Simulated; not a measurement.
# Single-point calculation of Fe3Co (part 1 of 2)

System: Fe3Co (4 atoms in the cell).
Method: DFT r2SCAN, scalar-relativistic, plane waves, PAW, spin-polarised.

The structure derives from a Materials Project entry. It belongs to a series of runs on one base structure; here: volume afm2: 1.1 V/V0. Figures and captions count atoms from 1; the log counts them from 0 in places.

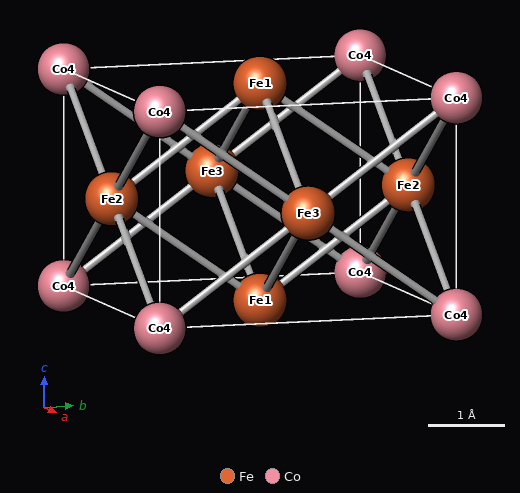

*The input geometry (ball-and-stick view of the cell of the calculation, seen slightly off an axis; atoms are numbered from 1 in the order of the input). An atom can appear more than once, as a periodic image.*

Near neighbours in the periodic cell (some may lie outside the picture): Fe has 8 Fe at 2.54 Å; Fe has 4 Co at 2.54 Å and 4 Fe at 2.54 Å; Co has 8 Fe at 2.54 Å.

Summary

| quantity | value |
| --- | --- |
| outcome | converged |
| space group (tolerance 0.01 Å) | P4/mmm (123) |
| electrons treated | 65 |
| free energy | −18588.0772 eV |
| Fermi energy | 16.706 eV |
| gap on the k-point mesh | none (metallic) |
| net moment of the cell | −4.90 μB |
| integrated absolute moment | 11.13 μB |
| pressure | −9.53 GPa |
| largest force (length of the vector) | under 0.001 eV/Å |
| hardware | 1 thread of Intel Xeon @ 2.90GHz (Ice Lake), 16 GiB of memory available, shared host |
| wall time | 1.9 min |
| peak memory | 1 GiB |

Remarks

The electronic state found may not be the lowest one. Warnings of the run: the state was not tested for a lower one. The cell is under a tension of 9.5 GPa at this level, so it is not at its equilibrium volume.

Input file
```yaml
crystal:
  lattice:
    - [4.153461054, 0.0, 0.0]
    - [0.0, 4.153461054, 0.0]
    - [0.0, 0.0, 2.9189838194]
  atoms:
    - { symbol: Fe, position: [0.5, 0.5, 0.0], spin: 4.0 }
    - { symbol: Fe, position: [0.5, 0.0, 0.5], spin: -4.0 }
    - { symbol: Fe, position: [0.0, 0.5, 0.5], spin: -4.0 }
    - { symbol: Co, position: [0.0, 0.0, 0.0], spin: -3.0 }
basis:
  ecutwfc: 500
kpoints:
  mp_grid: { grid: [10, 10, 14] }
hamiltonian:
  xc: r2scan
scf:
  occupations: { method: gaussian, width: 0.1 }
  lower_state_search: "off"
output:
  forces: true
  stress: true
  eigenvalues: true
  populations: true
  write_density: true
  write_potential: true
  elf: true
  volumetric_format: npy
magnetization:
  spin_polarized: true
```

Launched with:
```bash
dft run input.yaml --threads 1 --pin off --max-ram 2560MiB --backend cpu --events-out ev --progress --plain --runs-dir out
```

Log
```
Engine: dft, x86_64-unknown-linux-gnu
Pseudopotentials: kind: paw
Pseudopotential: Fe, paw, valence charge 16, recommended cutoff 500 eV (meta_gga), Fe.paw
Pseudopotential: Co, paw, valence charge 17, recommended cutoff 500 eV (meta_gga), Co.paw
Functional definition: r2SCAN
  parameter k0 = 0.174
  parameter k1 = 0.065
  parameter a1 = 4.9479
  exchange = r2scan_x(k0 = k0, k1 = k1, a1 = a1)
  correlation = r2scan_c
Crystal: 4 atoms, lattice volume = 50.356 Å³
Basis set: ecut = 500 eV, 1251 PW (Γ), exchange–correlation on 128×128×96 points (64 copies of the dense FFT grid, shifted against one another)
Bands: 48, of which v1, the nominal top of the filled ones, is band 33 counted from 1 (32 counted from 0)
Symmetry: 16 space group operations
Space group: P4/mmm (ITA 123), of the structure as read, at distance tolerance 3.7e-5 Å
Magnetic group: BNS 123.339 (UNI 999), of the structure as read, at distance tolerance 3.7e-5 Å
k-points: 168 of 1400
Non-local potential: Fe, projectors of the file, l = 0: 3, l = 1: 2, l = 2: 3, l = 3: 1
Non-local potential: Co, projectors of the file, l = 0: 3, l = 1: 2, l = 2: 3, l = 3: 1
PAW form: soft (Blöchl's): semilocal exchange-correlation on the pseudo side does not see the compensation charge
PAW frozen core: Fe, regenerated for the run's functional (the file was generated under x = pbe(κ = 0.804, μ = 0.2195149727645171), c = pbe(β = 0.06672455060314922))
PAW frozen core: Co, regenerated for the run's functional (the file was generated under x = pbe(κ = 0.804, μ = 0.2195149727645171), c = pbe(β = 0.06672455060314922))
PAW one-centre angular grid: Fe, 590 points (default); XC on 160 Gauss nodes
PAW one-centre angular grid: Co, 590 points (default); XC on 160 Gauss nodes
Initial density: superposition of atomic densities (chi_scale 0.1, normalization cell)
Starting moments: Σ|m| = 15 μB on 4 of 4 sites
Initial wavefunctions: pseudopotential atomic-orbital guess
Functional: x = r2scan, c = r2scan; τ floored in thin density (d = 2e-4 eV/Å³)
SCF iter   1: F=-18584.021824 eV  HF=-18586.918219 eV  |F-HF|=2.90e0  |Δ(HF+E_count)|=         —  Δρ=9.24e-2 (↑9.24e-2 ↓6.23e-2)  dr2=4.58e0  dr2_τ=5.71e-2  dr2_m=1.82e0  M=-5.008 μB ∫|m|=12.192 μB  β_m=0.30  ethr=3.10e-3  ⟨swp⟩=5.6  Hψ=57072  notcnv=0  defer=117
preconditioner: auto → Kerker (q_TF=auto, 2.847 Å⁻¹)  [metal: Δε(μ)=0.007 eV  Ē_g=10.399 eV  σ=0.100 eV  W_gap=0.04  n_scr=18 (ndim 8)  ℏωp=30.1 eV  f_vac=0.000  D(μ)=3.40/eV (n_scr^D=38)]
spin=Collinear: Kerker preconditioning applied to the charge; magnetization (m = ρ↑ − ρ↓) channel mixes plain (no charge-response kernel on spin).
SCF iter   2: F=-18585.692915 eV  HF=-18587.072121 eV  |F-HF|=1.38e0  |Δ(HF+E_count)|=   1.54e-1  Δρ=6.76e-2 (↑6.76e-2 ↓6.56e-2)  dr2=2.33e0  dr2_τ=4.12e-2  dr2_m=1.24e0  M=-5.077 μB ∫|m|=12.099 μB  β_m=1.20  ethr=3.10e-3  ⟨swp⟩=3.5  Hψ=31159  notcnv=0  defer=2412
Mixer restart at iter 2: flushing history
spin-set hold released at iteration 2 (the charge has settled, or the pull on large starting moments outlasts its swing): the magnetisation degrees of freedom join the quasi-Newton model from the next iteration; the mixer history was flushed
SCF iter   3: F=-18586.118129 eV  HF=-18587.169761 eV  |F-HF|=1.05e0  |Δ(HF+E_count)|=   9.76e-2  Δρ=6.55e-2 (↑6.55e-2 ↓1.10e-2)  dr2=2.00e0  dr2_τ=1.40e-2  dr2_m=5.14e-1  M=-4.850 μB ∫|m|=11.927 μB  β_m=1.20  ethr=3.10e-3  ⟨swp⟩=2.8  Hψ=24991  notcnv=0  defer=2404  κ⁻¹=1.0e0(r=1)
SCF iter   4: F=-18587.779333 eV  HF=-18587.393079 eV  |F-HF|=3.86e-1  |Δ(HF+E_count)|=   2.23e-1  Δρ=1.10e-2 (↑1.10e-2 ↓1.06e-2)  dr2=1.06e-1  dr2_τ=1.33e-3  dr2_m=9.86e-3  M=-4.829 μB ∫|m|=11.900 μB  β_m=1.20  ethr=3.07e-3  ⟨swp⟩=2.0  Hψ=22766  notcnv=0  defer=2379  κ⁻¹=2.3e-2(r=2)
SCF iter   5: F=-18587.890854 eV  HF=-18587.611155 eV  |F-HF|=2.80e-1  |Δ(HF+E_count)|=   2.18e-1  Δρ=1.19e-2 (↑8.09e-3 ↓1.19e-2)  dr2=4.85e-2  dr2_τ=1.09e-3  dr2_m=1.20e-2  M=-4.810 μB ∫|m|=11.793 μB  β_m=1.20  ethr=1.64e-4  ⟨swp⟩=2.4  Hψ=21933  notcnv=0  defer=2379  κ⁻¹=2.0e-3(r=3)
SCF iter   6: F=-18587.990473 eV  HF=-18587.813723 eV  |F-HF|=1.77e-1  |Δ(HF+E_count)|=   2.03e-1  Δρ=1.04e-2 (↑7.19e-3 ↓1.04e-2)  dr2=3.23e-2  dr2_τ=7.44e-4  dr2_m=7.96e-3  M=-4.799 μB ∫|m|=11.602 μB  β_m=1.20  ethr=7.46e-5  ⟨swp⟩=2.0  Hψ=29328  notcnv=0  defer=2377  κ⁻¹=1.7e-4(r=4)
SCF iter   7: F=-18588.032221 eV  HF=-18587.921899 eV  |F-HF|=1.10e-1  |Δ(HF+E_count)|=   1.08e-1  Δρ=6.65e-3 (↑5.25e-3 ↓6.65e-3)  dr2=1.53e-2  dr2_τ=3.28e-4  dr2_m=2.64e-3  M=-4.803 μB ∫|m|=11.478 μB  β_m=1.20  ethr=4.98e-5  ⟨swp⟩=2.5  Hψ=28813  notcnv=0  defer=2373  κ⁻¹=1.2e-4(r=5)
SCF iter   8: F=-18588.064365 eV  HF=-18588.033397 eV  |F-HF|=3.10e-2  |Δ(HF+E_count)|=   1.11e-1  Δρ=3.35e-3 (↑2.65e-3 ↓3.35e-3)  dr2=4.57e-3  dr2_τ=5.73e-5  dr2_m=1.75e-3  M=-4.832 μB ∫|m|=11.320 μB  β_m=1.20  ethr=2.35e-5  ⟨swp⟩=2.0  Hψ=29415  notcnv=0  defer=2361  κ⁻¹=1.1e-4(r=6)
SCF iter   9: F=-18588.072552 eV  HF=-18588.060387 eV  |F-HF|=1.22e-2  |Δ(HF+E_count)|=   2.70e-2  Δρ=1.83e-3 (↑1.83e-3 ↓1.61e-3)  dr2=1.48e-3  dr2_τ=2.96e-5  dr2_m=5.70e-4  M=-4.848 μB ∫|m|=11.247 μB  β_m=1.20  ethr=7.03e-6  ⟨swp⟩=2.0  Hψ=29059  notcnv=0  defer=2351  κ⁻¹=1.9e-5(r=7)
SCF iter  10: F=-18588.073385 eV  HF=-18588.065451 eV  |F-HF|=7.93e-3  |Δ(HF+E_count)|=   5.06e-3  Δρ=1.51e-3 (↑1.13e-3 ↓1.51e-3)  dr2=1.31e-3  dr2_τ=1.41e-5  dr2_m=3.28e-4  M=-4.860 μB ∫|m|=11.232 μB  β_m=1.20  ethr=2.28e-6  ⟨swp⟩=2.0  Hψ=26523  notcnv=0  defer=2354  κ⁻¹=1.9e-5(r=8)
SCF iter  11: F=-18588.076069 eV  HF=-18588.073549 eV  |F-HF|=2.52e-3  |Δ(HF+E_count)|=   8.10e-3  Δρ=8.95e-4 (↑8.95e-4 ↓6.05e-4)  dr2=3.26e-4  dr2_τ=4.41e-6  dr2_m=9.71e-5  M=-4.874 μB ∫|m|=11.188 μB  β_m=1.20  ethr=2.01e-6  ⟨swp⟩=2.0  Hψ=25413  notcnv=0  defer=2354  κ⁻¹=5.8e-5(r=8)
SCF iter  12: F=-18588.077042 eV  HF=-18588.076887 eV  |F-HF|=1.54e-4  |Δ(HF+E_count)|=   3.34e-3  Δρ=4.54e-4 (↑4.54e-4 ↓2.96e-4)  dr2=1.34e-4  dr2_τ=3.32e-6  dr2_m=1.10e-5  M=-4.891 μB ∫|m|=11.145 μB  β_m=1.20  ethr=5.01e-7  ⟨swp⟩=2.3  Hψ=26941  notcnv=0  defer=2354  κ⁻¹=4.1e-4(r=8)
SCF iter  13: F=-18588.076994 eV  HF=-18588.076945 eV  |F-HF|=4.88e-5  |Δ(HF+E_count)|=   5.74e-5  Δρ=4.24e-4 (↑3.00e-4 ↓4.24e-4)  dr2=1.89e-4  dr2_τ=1.61e-6  dr2_m=1.03e-5  M=-4.896 μB ∫|m|=11.144 μB  β_m=1.20  ethr=2.06e-7  ⟨swp⟩=2.1  Hψ=23296  notcnv=0  defer=2352  κ⁻¹=2.6e-4(r=8)
SCF iter  14: F=-18588.077171 eV  HF=-18588.077169 eV  |F-HF|=2.14e-6  |Δ(HF+E_count)|=   2.24e-4  Δρ=1.76e-4 (↑1.76e-4 ↓1.75e-4)  dr2=5.22e-5  dr2_τ=3.35e-7  dr2_m=1.03e-6  M=-4.904 μB ∫|m|=11.126 μB  β_m=1.20  ethr=2.06e-7  ⟨swp⟩=2.1  Hψ=25421  notcnv=0  defer=2352  κ⁻¹=2.1e-4(r=8)
SCF iter  15: F=-18588.077211 eV  HF=-18588.077212 eV  |F-HF|=1.05e-6  |Δ(HF+E_count)|=   4.26e-5  Δρ=9.74e-5 (↑9.54e-5 ↓9.74e-5)  dr2=1.48e-5  dr2_τ=9.06e-8  dr2_m=3.30e-7  M=-4.905 μB ∫|m|=11.128 μB  β_m=1.20  ethr=8.02e-8  ⟨swp⟩=1.6  Hψ=16033  notcnv=0  defer=2342  κ⁻¹=2.8e-4(r=8)
SCF iter  16: F=-18588.077217 eV  HF=-18588.077216 eV  |F-HF|=8.21e-7  |Δ(HF+E_count)|=   4.16e-6  Δρ=6.78e-5 (↑6.46e-5 ↓6.78e-5)  dr2=5.47e-6  dr2_τ=7.62e-8  dr2_m=8.46e-8  M=-4.904 μB ∫|m|=11.130 μB  β_m=1.20  ethr=2.27e-8  ⟨swp⟩=2.0  Hψ=23756  notcnv=0  defer=2342  κ⁻¹=2.3e-4(r=8)
SCF iter  17: F=-18588.077218 eV  HF=-18588.077218 eV  |F-HF|=1.57e-7  |Δ(HF+E_count)|=   2.26e-6  Δρ=6.47e-5 (↑6.47e-5 ↓4.84e-5)  dr2=4.12e-6  dr2_τ=3.19e-8  dr2_m=2.11e-7  M=-4.904 μB ∫|m|=11.130 μB  β_m=1.20  ethr=8.41e-9  ⟨swp⟩=2.2  Hψ=22700  notcnv=0  defer=2338  κ⁻¹=3.7e-4(r=8)
SCF iter  18: F=-18588.077220 eV  HF=-18588.077220 eV  |F-HF|=5.95e-8  |Δ(HF+E_count)|=   2.23e-6  Δρ=2.21e-5 (↑2.21e-5 ↓1.80e-5)  dr2=4.28e-7  dr2_τ=5.39e-9  dr2_m=1.02e-8  M=-4.904 μB ∫|m|=11.129 μB  β_m=1.20  ethr=6.34e-9  ⟨swp⟩=2.1  Hψ=18811  notcnv=0  defer=2338  κ⁻¹=1.5e-4(r=8)
SCF iter  19: F=-18588.077220 eV  HF=-18588.077220 eV  |F-HF|=2.12e-8  |Δ(HF+E_count)|=   8.22e-8  Δρ=1.80e-5 (↑1.80e-5 ↓1.51e-5)  dr2=2.44e-7  dr2_τ=3.16e-9  dr2_m=8.13e-9  M=-4.903 μB ∫|m|=11.129 μB  β_m=1.20  ethr=6.58e-10  ⟨swp⟩=2.0  Hψ=23555  notcnv=0  defer=2338  κ⁻¹=8.3e-5(r=8)
SCF iter  20: F=-18588.077221 eV  HF=-18588.077221 eV  |F-HF|=6.31e-8  |Δ(HF+E_count)|=   6.64e-8  Δρ=9.23e-6 (↑9.23e-6 ↓8.97e-6)  dr2=3.58e-8  dr2_τ=1.25e-9  dr2_m=3.59e-9  M=-4.903 μB ∫|m|=11.129 μB  β_m=1.20  ethr=1.54e-10  ⟨swp⟩=12.1  Hψ=123242  notcnv=0  κ⁻¹=4.3e-5(r=8)
SCF iter  21: F=-18588.077221 eV  HF=-18588.077221 eV  |F-HF|=3.33e-8  |Δ(HF+E_count)|=   4.57e-8  Δρ=8.44e-6 (↑8.44e-6 ↓5.26e-6)  dr2=3.28e-8  dr2_τ=6.69e-10  dr2_m=2.78e-9  M=-4.904 μB ∫|m|=11.129 μB  ethr=5.51e-11  ⟨swp⟩=7.7  Hψ=87361  notcnv=0
SCF 1 converged in 21 iterations: F = -18588.077221 eV  dr2 = 3.28e-8
  greatest PAW one-centre occupation: 1.004 electrons in one spin orbital (limit 2), on the Co atom at site 3 (counted from 0), in its partial waves of l = 1
```
